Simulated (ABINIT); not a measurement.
# Quasiparticle gap of NaHO (R3m) in ABINIT, part 3 of 3

Wanted: ground state, empty states, screening and self-energy for NaHO (R3m).

ABINIT 10.8.3; LDA and many-body steps on it, plane waves. Known limits of the many-body steps: not at the basis limit; coarse k mesh.

So far. Step 4 (Empty states on the mesh, 4×4×4 mesh, 33 bands): On this mesh the gap is 3.075 eV. Step 5 (Screening, 4×4×4 mesh, 29 bands, screening to 106.1 eV): Local fields lower ε∞ by 8 %. On a Γ-centred mesh this coarse the value itself is usually too large, while a short band sum pulls it down.

## Step 6: Self-energy, 4×4×4 mesh, 29 bands, screening to 106.1 eV

The self-energy is evaluated for the states that the input lists, and the levels follow from it, in one-shot runs by the linearised quasiparticle equation.

This step: G0W0 on LDA, plane waves, norm-conserving pseudopotentials.

run.abi

```
acell 3*1.0 Angstrom
rprim 
  1.905653384186 1.100229494321 2.540512334809
  -1.905653384186 1.100229494321 2.540512334809
  0.000000000000 -2.200458988704 2.540512334782
ntypat 3
znucl 11 1 8
natom 3
typat 1 2 3
xred 
  0.014030000000 0.014030000000 0.014030000000
  0.613306000000 0.613306000000 0.613306000000
  0.485869000000 0.485869000000 0.485869000000
pp_dirpath "pseudos"
pseudos "Na.upf, H.upf, O.upf"
ecut 38
ngkpt 4 4 4
nshiftk 1
shiftk 0 0 0
kptopt 1
chksymbreak 0
istwfk *1
occopt 1
irdwfk 1
optdriver 4
nband 29
gwcalctyp 0
ecutsigx 38
symsigma 1
nkptgw 1
kptgw 
  0.0000000000 0.0000000000 0.0000000000
bdgw 
  7 11
ecuteps 3.9
irdscr 1
ppmodel 1
indata_prefix "in"
outdata_prefix "out"
tmpdata_prefix "tmp"
```

Command:

```sh
OMP_NUM_THREADS=1 mpirun -n 4 abinit run.abi > log
```

Numbers of over 12 decimals in the logs are rounded to 6 here.

Log:

```text
.Version 10.8.3 of ABINIT. v10.8.2 released Aug 2026.

 Symmetries : space group R3 m (#160); Bravais hR (rhombohedral)
[... echo of the input left out ...]
== DATASET  1 ==================================================================
-   mpi_nproc: 4, omp_nthreads: 1 (-1 if OMP is not activated)

--- !DatasetInfo
iteration_state: {dtset: 1, }
dimensions: {natom: 3, nkpt: 13, mband: 29, nsppol: 1, nspinor: 1, nspden: 1, mpw: 2428, }
cutoff_energies: {ecut:  38.0, pawecutdg:  -1.0, }
electrons: {nelect:   1.60000000E+01, charge:   0.00000000E+00, occopt:   1.00000000E+00, tsmear:   1.00000000E-02, }

 SIGMA: Calculation of the GW corrections

 Based on a program developped by R.W. Godby, V. Olevano, G. Onida, and L. Reining.
 Incorporated in ABINIT by V. Olevano, G.-M. Rignanese, and M. Torrent.
.Using double precision arithmetic ; gwpc =  8

[... cell and pseudopotentials left out ...]
--------------------------------------------------------------------------------

 ==== K-mesh for the wavefunctions ====
 Number of points in the irreducible wedge :    13
[... list of points left out ...]
 Together with  6 symmetry operations and time-reversal symmetry
 yields    64 points in the full Brillouin Zone.

 ==== Q-mesh for screening function ====
 Number of points in the irreducible wedge :    13
[... list of points left out ...]
 Together with  6 symmetry operations and time-reversal symmetry
 yields    64 points in the full Brillouin Zone.

 vcoul_init : cutoff-mode = AUXILIARY_FUNCTION
 q-points for optical limit:   1
     1)      0.000010    0.000020    0.000030
 setmesh: FFT mesh size selected  =    36x   36x   36
          total number of points  =        46656

 Number of electrons calculated from density =   16.0000; Expected =   16.0000
 average of density, n =  0.074186
 r_s =    1.4764
 omega_plasma =   26.2735 [eV]

 === KS Band Gaps ===
  >>>> For spin  1
   Minimum direct gap =   3.0749 [eV], located at k-point      :   0.0000  0.0000  0.0000
   Fundamental gap    =   3.0749 [eV], Top of valence bands at :   0.0000  0.0000  0.0000
                                       Bottom of conduction at :   0.0000  0.0000  0.0000
 SIGMA fundamental parameters:
 PLASMON POLE MODEL  1
 number of plane-waves for SigmaX                 2413
 number of plane-waves for SigmaC and W             77
 number of plane-waves for wavefunctions          2413
 number of bands                                    29
 number of independent spin polarizations            1
 number of spinorial components                      1
 number of k-points in IBZ                          13
 number of q-points in IBZ                          13
 number of symmetry operations                       6
 number of k-points in BZ                           64
 number of q-points in BZ                           64
 number of frequencies for dSigma/dE                 9
 frequency step for dSigma/dE [eV]                0.25
 number of omega for Sigma on real axis              0
 max omega for Sigma on real axis  [eV]           0.00
 zcut for avoiding poles [eV]                     0.10

 EPSILON^-1 parameters (SCR file):
 dimension of the eps^-1 matrix on file             77
 dimension of the eps^-1 matrix used                77
 number of plane-waves for wavefunctions          2413
 number of bands                                    29
 number of q-points in IBZ                          13
 number of frequencies                               2
 number of real frequencies                          1
 number of imag frequencies                          1

 matrix elements of self-energy operator (all in [eV])

 Perturbative Calculation

--- !SelfEnergy_ee
iteration_state: {dtset: 1, }
kpoint     : [   0.000,    0.000,    0.000, ]
spin       : 1
KS_gap     :    3.075
QP_gap     :    5.981
Delta_QP_KS:    2.906
data: !SigmaeeData |
     Band     E0 <VxcDFT>   SigX SigC(E0)      Z dSigC/dE  Sig(E)    E-E0       E
        7  -0.702 -18.927 -24.865   4.383   0.789  -0.268 -20.154  -1.227  -1.929
        8  -0.702 -18.927 -24.865   4.383   0.789  -0.268 -20.154  -1.227  -1.929
        9   2.373 -10.279  -5.721  -2.616   0.865  -0.156  -8.600   1.679   4.052
       10  12.151  -7.750  -2.331  -3.161   0.865  -0.157  -5.798   1.953  14.104
       11  12.151  -7.750  -2.331  -3.161   0.865  -0.157  -5.798   1.953  14.104

== END DATASET(S) ==============================================================
================================================================================

 -outvars: echo values of variables after computation  --------
           etotal      0.0000000000E+00
            nband          29
             nkpt          13
          spgroup         160
 [... the other variables as echoed above ...]

 Calculation completed.
```

It took 2.4 s on 4 MPI ranks of Intel Xeon Platinum 8488C (Sapphire Rapids), shared host; peak memory 0.12 GiB.

Numbers from this step:

```yaml
g0w0_gap_on_the_points_computed: 5.981 eV
starting_gap_on_the_mesh: 3.075 eV
k_of_the_valence_top: 0, 0, 0
k_of_the_conduction_bottom: 0, 0, 0
z_at_the_valence_top: 0.789
z_at_the_conduction_bottom: 0.865
least_direct_g0w0_gap_on_the_computed_points: 5.981 eV
```

The gap on the mesh goes from 3.07 eV to 5.98 eV, a correction of +2.91 eV.

Limits: finite bands, cutoff and mesh; coarse k mesh. v1 is the top filled band, c1 the lowest empty one. The levels before and after the correction (eV, zero at the valence-band top of each column):

|  | conduction bottom | valence top |
| --- | --- | --- |
| Kohn-Sham | 3.07 | 0.00 |
| G0W0 | 5.98 | 0.00 |

|  | level | energy (eV) |
| --- | --- | --- |
| Kohn-Sham | Γ v2-v1 | 0.000 |
| Kohn-Sham | Γ c1 | 3.075 |
| Kohn-Sham | Γ c2-c3 | 12.854 |
| G0W0 | Γ v2-v1 | 0.000 |
| G0W0 | Γ c1 | 5.981 |
| G0W0 | Γ c2-c3 | 16.033 |

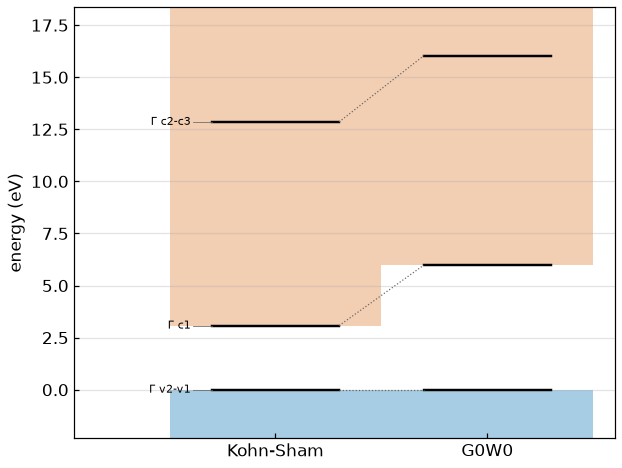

Levels before and after the correction. Shaded: valence and conduction bands.

## Step 7: Where the time went

Times are wall times on 4 MPI ranks of Intel Xeon Platinum 8488C (Sapphire Rapids), shared host, good to a factor of about two.

| step | time | share | memory (GiB) |
| --- | --- | --- | --- |
| ground state | 8.6 s | 28 % | 0.31 |
| bands along the symmetry lines | 7 s | 23 % | 0.3 |
| empty states on the mesh | 5.4 s | 18 % | 0.29 |
| screening | 7 s | 23 % | 0.47 |
| self-energy | 2.4 s | 8 % | 0.12 |

## Step 8: Outcome

```yaml
lda_gap: 3.07 eV, direct
g0w0_gap_on_the_mesh: 5.98 eV
gw_settings: 4×4×4 mesh, 29 bands, screening to 106.1 eV, Godby-Needs plasmon pole
known_limits: not at the basis limit; coarse k mesh
```

**Reading.** G0W0 moves the gap on the mesh from 3.07 eV to 5.98 eV (+2.91 eV), with Z of 0.79 and 0.86 at the edges. Local fields lower the RPA ε∞ on this mesh from 2.56 to 2.35; a Γ-centred mesh this coarse tends to raise both, most where the direct gap is narrow, while a short band sum lowers them. Only 1 of the mesh's irreducible points was corrected, so a valley elsewhere could overtake. Bands and cutoff are finite, so the gap is not at the basis limit. The miss can reach some tenths of an eV and take either sign; the mesh is an error of its own. In the G0W0 run levels were corrected at 1 k point alone, so a gap called «on the mesh» is the least over those, and an edge elsewhere would be missed. The 4×4×4 mesh is coarse for this cell, which bears on the long-range parts of exchange and screening.

[Paths, hosts, dates, memory and timing lines, banners, echoed tables and standing remarks are left out of the program output.]

[Logs are printed without paths, hosts, clocks, repeated set-up lines and the standing remarks that a program may print on its own settings, such as how far it seeks lower states.]

[Runs of the session that timed out or met a known fault of the program may be left out.]

[Hosts, paths, dates, database ids (printed as entryN), source tags and the programs' standing remarks are cut or masked in the printed files.]

[G0W0 gaps are taken among the corrected bands and points alone; a level outside them can change the order at an edge.]

[Where the unnamed code stands beside ABINIT at settings called matched, ABINIT's density can come from a denser mesh and the files from another edition; pairs whose starting gaps differed by over 0.03 eV were left out, so agreement reads better than it is.]
